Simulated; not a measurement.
# Charge state 0 of Ag_Li in LiF (Fm-3m), part 2 of 2

One charge state (0) of a substitutional impurity in LiF (Fm-3m), run in a cell of 54 host atoms with 1 Li taken out and 1 Ag put in.

Plane-wave PAW DFT, PBEsol; relaxation and single points of a defect supercell.

So far: Starting point; Relaxation, PBEsol.

**3. Levels and charges at this geometry**

Level of this step: plane-wave PAW DFT, PBEsol; single point of a neutral defect supercell on the structure relaxed with PBEsol; PAW set soft_1.

Defect states can disperse in a cell of this size, so the energy is taken again at a 2×2×2 shifted mesh, on the relaxed structure. This run also reports how far each state near the gap is spread.

The sampling is now a 2×2×2 shifted mesh.

q0.point/input.yaml reads:

```yaml
crystal:
  checkpoint: "../q0.relax.run"
  host: checkpoint
basis:
  ecutwfc: 420
  xc_grid: 2
hamiltonian:
  xc: pbesol
  pseudopotentials: { kind: paw, paw: { folder: soft_1 }, xc_functional: pbe }
kpoints:
  mp_grid: { grid: [2, 2, 2], shift: [0.5, 0.5, 0.5] }
scf:
  occupations: { method: fermi_dirac, width: 0.01 }
  max_iter: 100
output:
  forces: true
  eigenvalues: true
  charged_corrections:
    epsilon: 2.09
    static_epsilon: 9.46
    defect_position: [0.666667, 0.666667, 0.333333]
  eigenstates: { localisation: true }
  populations: true
  band_densities: [{ bands: [v1, v1] }, { bands: [c1, c1] }]
  write_density: true
  write_potential: true
  volumetric_format: npy
checkpoint:
  read: "../q0.relax.run"
  write: "../q0.point.run"
  compress: false
  write_wavefunctions: false
  write_every: 100000
```

On the command line:

```
> dft run input.yaml --threads 4 --pin off --max-ram 7536MiB --backend cpu --events-out ev --progress --plain --runs-dir out
```

Numbers of over 12 decimals in the logs are rounded to 6 here.

The program printed:

```text
[...]
crystal.checkpoint: the structure is that of <dir>, a `relax` run, at its step 7: its result, under pbesol at a charge of 0 e; 54 atoms read, 0 with a starting moment; crystal.structure_sha256 for this input is
[...]
Crystal: 54 atoms, lattice volume = 434.138 Å³
Basis set: ecut = 420 eV, 8441 PW (Γ), exchange–correlation on 120×120×120 points (8 copies of the dense FFT grid, shifted against one another)
Bands: 197, of which v1, the nominal top of the filled ones, is band 143 counted from 1 (142 counted from 0)
Symmetry: 1 space group operations
[...]
k-points: 4 of 8 (time reversal used)
[...]
Stability of the state it starts from, as read at its close in the unpolarized treatment: not read negative (Ritz values of 1 − χ₀K, real part plus size of imaginary part, from 1.0 to 1.5, by its mixing steps under no symmetry)
[...]
iter 1 solved again at ethr=8.15e-7 eV; its pass at ethr=3.10e-3 eV (dr2=2.33e-3 eV) is discarded
[...]
SCF iter   6: F=-34490.573788 eV  HF=-34490.573788 eV  |F-HF|=1.52e-9  |Δ(HF+E_count)|=   3.27e-9  Δρ=1.69e-6  dr2=7.95e-9  ethr=3.50e-11  ⟨swp⟩=18.0  Hψ=5359  notcnv=0
SCF 1 converged in 6 iterations: F = -34490.573788 eV  dr2 = 7.95e-9
[...]
SCF converged after 6 iterations
Free energy (F): -34490.573788 eV
[...]
Internal energy: -34490.573788 eV  (E = F + TS)
E sigma→0 (E₀):  -34490.573788 eV
Fermi energy:    6.908607 eV
[...]
--- Forces (eV/Å), atoms counted from 1 ---
  atom   1  Li    -0.00418381    -0.00597267    -0.00042946
  atom   2  F     -0.00647760    -0.00390898    -0.00377914
  [... 25 atoms left out ...]
  atom  28  F      0.00935056     0.00607682     0.00339081
  [... 3 atoms left out ...]
  atom  32  F      0.01060330     0.00500449     0.00730858
  [... 1 atom left out ...]
  atom  34  F     -0.00026531    -0.01223170    -0.01079589
  atom  35  Li    -0.00485814     0.00093528     0.00342303
  [... 8 atoms left out ...]
  atom  44  F      0.00398814     0.00610263     0.01191581
  [... 1 atom left out ...]
  atom  46  F     -0.00728960    -0.00014924    -0.01350226
  atom  47  Li    -0.00135297    -0.00089895     0.00064005
  [... 2 atoms left out ...]
  atom  50  F     -0.01485735    -0.00926256    -0.00016275
  atom  51  Ag    -0.00064259    -0.00257453    -0.00144555
  [... 1 atom left out ...]
  atom  53  Li    -0.00689758    -0.00696726    -0.00078829
  [... 1 atom left out ...]
  max |Σ_I F_I| component: 9.86e-6 eV/Å
--- Band table (eV) ---
[...]
[... further k-points left out ...]
--- Löwdin populations: 54 sites ---
  site symbol       q [e]
     0     Li      2.2208
     1      F      7.7208
  [... 25 atoms left out ...]
    27      F      7.6945
  [... 3 atoms left out ...]
    31      F      7.6946
  [... 1 atom left out ...]
    33      F      7.6945
    34     Li      2.2251
  [... 8 atoms left out ...]
    43      F      7.6945
  [... 1 atom left out ...]
    45      F      7.6944
    46     Li      2.2251
  [... 2 atoms left out ...]
    49      F      7.6945
    50     Ag     18.3037
  [... 1 atom left out ...]
    52     Li      2.2251
  [... 1 atom left out ...]
  spilling = 0.005688 (of n_electrons = 286.000000)
--- Band densities, each state counted as filled ---
  window                                       electrons  max residual (eV)  cut levels
  bands: [v1, v1]                               2.000000             3.4e-9           1
  bands: [c1, c1]                               2.000000             2.4e-4           0
```

It took 29 s on 4 threads of Arm Neoverse V1, shared host; peak memory 1.8 GiB; 1.8 min of CPU time.

Under PBEsol at a 2×2×2 shifted mesh the largest force component on this structure is 0.02 eV/Å.

From eigenstates.tsv, first k-point; energies on the run's zero. The participation number counts the atoms that a state is spread over, of 54; bands count from 0.

```
spin  band  energy (eV)  occupation  participation  largest share on  share
both   137        1.627        2.00           26.4                F4   0.06
both   138        3.301        2.00            1.5              Ag51   0.81
both   139        3.301        2.00            1.5              Ag51   0.81
both   140        3.302        2.00            1.5              Ag51   0.81
both   141        4.663        2.00            1.9              Ag51   0.71
both   142        4.663        2.00            1.9              Ag51   0.71
both   143        9.138        0.00            9.5              Ag51   0.28
both   144       11.396        0.00           49.3                F6   0.04
both   145       11.872        0.00           40.7              Ag51   0.07
both   146       12.020        0.00           23.8              Ag51   0.11
both   147       12.022        0.00           23.8              Ag51   0.11
```

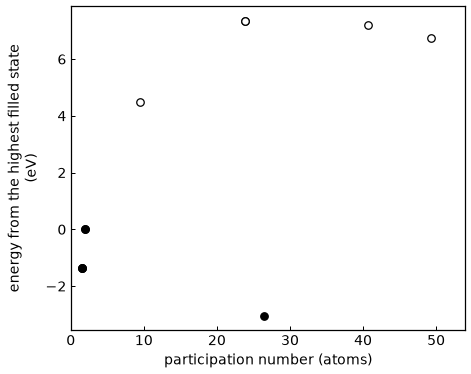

States next to the filling edge at the first k-point: energy against spread. Filled marks are occupied, open marks empty.

Under PBEsol at the first k-point of a 2×2×2 shifted mesh, the highest filled state is spread over 2 of 54 atoms, and the lowest empty one, 4.47 eV above it, is spread over 10 of 54 atoms.

Löwdin populations of the atoms near the centre, and their excess over far atoms of the same element, which can also hold differences between inequivalent host sites (the log counts sites from 0):

```
atom  distance from the centre (Å)  electrons  excess
Ag51                          0.01     18.304       -
 F46                          2.24      7.694  -0.026
 F34                          2.24      7.694  -0.026
 F28                          2.24      7.695  -0.026
 F50                          2.25      7.694  -0.026
 F44                          2.25      7.695  -0.026
 F32                          2.25      7.695  -0.026
Li47                          2.87      2.225   0.005
```

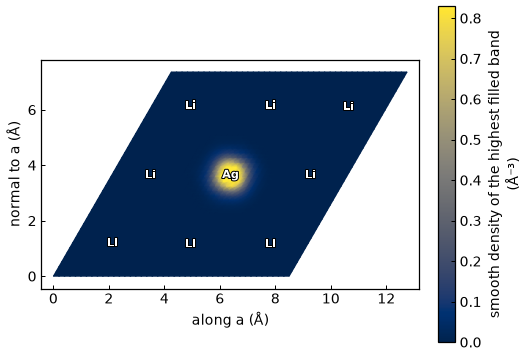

Smooth density of the highest filled band in the ac plane at fractional y = 0.667, through the centre, with atoms of Li and Ag within 0.45 Å of it.

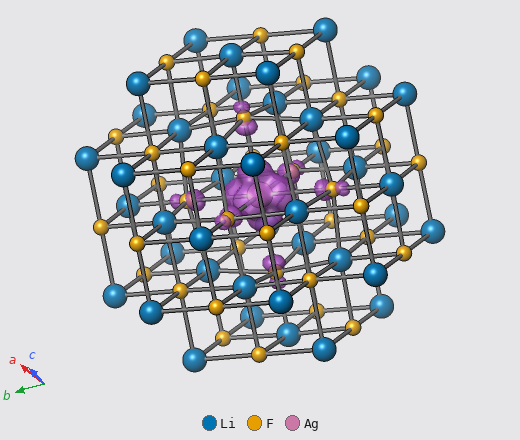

Surface of smooth density of the highest filled band = 0.12 Å⁻³, which holds about 70 % of the integral of its size. Atoms within 5.5 Å of the centre are drawn.

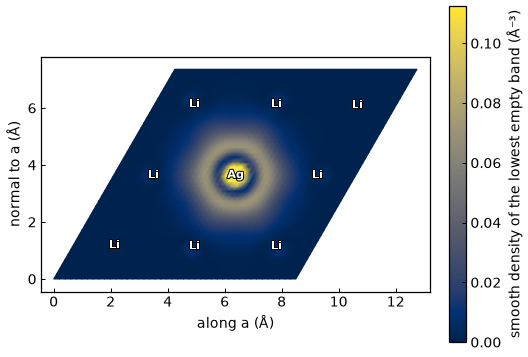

Smooth density of the lowest empty band in the ac plane at fractional y = 0.667, through the centre, with atoms of Li and Ag within 0.45 Å of it.

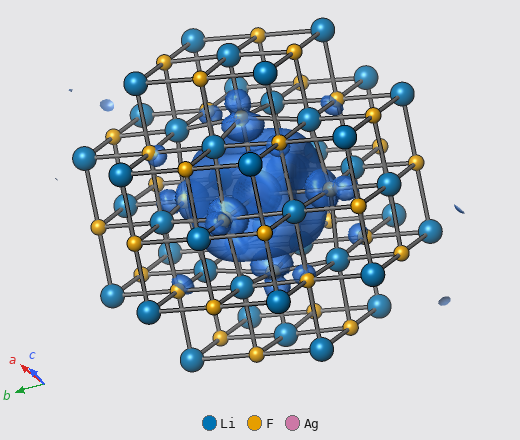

Surface of smooth density of the lowest empty band = 0.017 Å⁻³, which holds about 70 % of the integral of its size. Atoms within 5.5 Å of the centre are drawn.

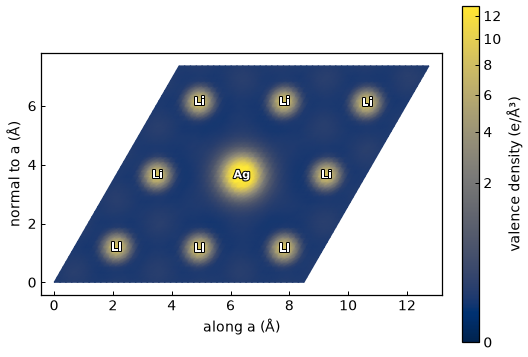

Valence density in the ac plane at fractional y = 0.667, through the centre, with atoms of Li and Ag within 0.45 Å of it. It is the smooth field of the valence electrons, not physical close to the nuclei. The colour scale is stretched toward low values.

From the caveats of place-levels on the PBEsol run of this state at a 2×2×2 shifted mesh, each cut to its opening words:

- charge 0: its alignment with the host at atomic sites is doubtful: the cell is too small to show whether the defect's potential has decayed: take a larger one

**4. Results**

- charge: 0
- total moment: none, the run has no spin polarisation
- energy gained in the first finished relaxation of this state as set up: 3.74 eV, from the randomly displaced start
- largest displacement from the ideal sites: 0.24 Å
- neighbours of Ag51: F 2.24, F 2.24, F 2.24, F 2.25, F 2.25, F 2.25 Å
- move of Ag51 off its site: 0.00 Å
- highest filled state at the first k-point: spread over 2 of 54 atoms
- lowest empty state at the first k-point: 4.47 eV above it, spread over 10 of 54 atoms

What this shows: At charge 0 the cell relaxes by 3.74 eV from its start (a figure that depends in part on that start) in its first finished relaxation; after the last one (PBEsol) atoms stand up to 0.24 Å from the ideal sites; at the first k-point the highest filled state is spread over 2 of 54 atoms and the lowest empty one lies 4.47 eV above it. place-levels (PBEsol) holds charge 0 at 0 μB, and puts (+1/0) at 2.13 eV and (0/−1) at 7.52 eV above the valence top, with a gap of 9.06 eV. The energy fell by 3.745 eV from the randomly displaced start; against the sites as typed, F46 ends farthest off, by 0.24 Å, once the mean shift is taken out. Limits: the images are only 8.5 Å apart; PBEsol makes the gap too small and tends to spread out bound carriers; spin–orbit coupling, which can matter with heavy atoms, is left out.

[Logs are printed without paths, hosts, clocks, repeated set-up lines and the standing remarks that a program may print on its own settings, such as how far it seeks lower states.]

[Hosts, paths, dates, database ids (printed as entryN), source tags and the programs' standing remarks are cut or masked in the printed files.]

[A defect's name tells the site on which it was built; relaxed atoms can leave that site.]

[For some hosts the program warned that the k-mesh of the response run may be too coarse for force constants and the static dielectric constant; such warnings are not shown here.]
